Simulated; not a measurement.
# How diamond expands on heating

Diamond (C) in the cubic space group Fd3̄m; a = 3.532 Å. Computed with LDA phonons from the program in the quasi-harmonic approximation.

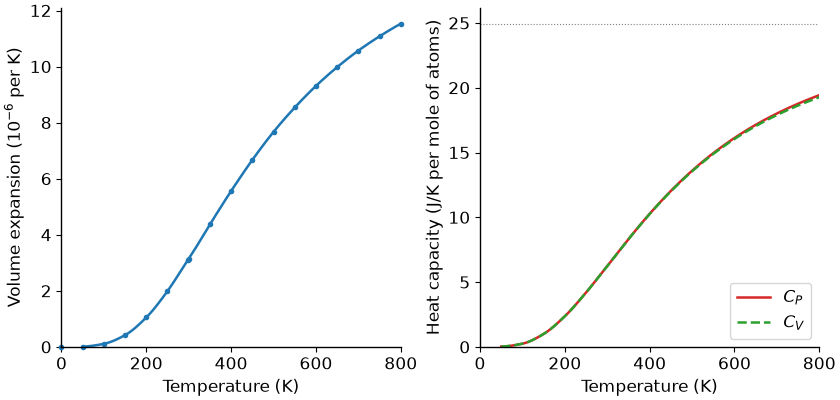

At 300 K the volume grows by 3.1 × 10⁻⁶ per kelvin, which is 1.0 × 10⁻⁶ for a length. At 800 K the heat capacity at constant pressure exceeds that at constant volume by 0.2 J/K per mole of atoms. These are quasi-harmonic values: phonons at several volumes, no other anharmonic effects.

Measured cost: 2.1 min on 8 threads of Arm Neoverse V2, shared host (DFPT phonons and thermal expansion, LDA, C, 2 atoms, k-mesh 12×12×12, cutoff 487.2 eV, q-mesh 6×6×6).
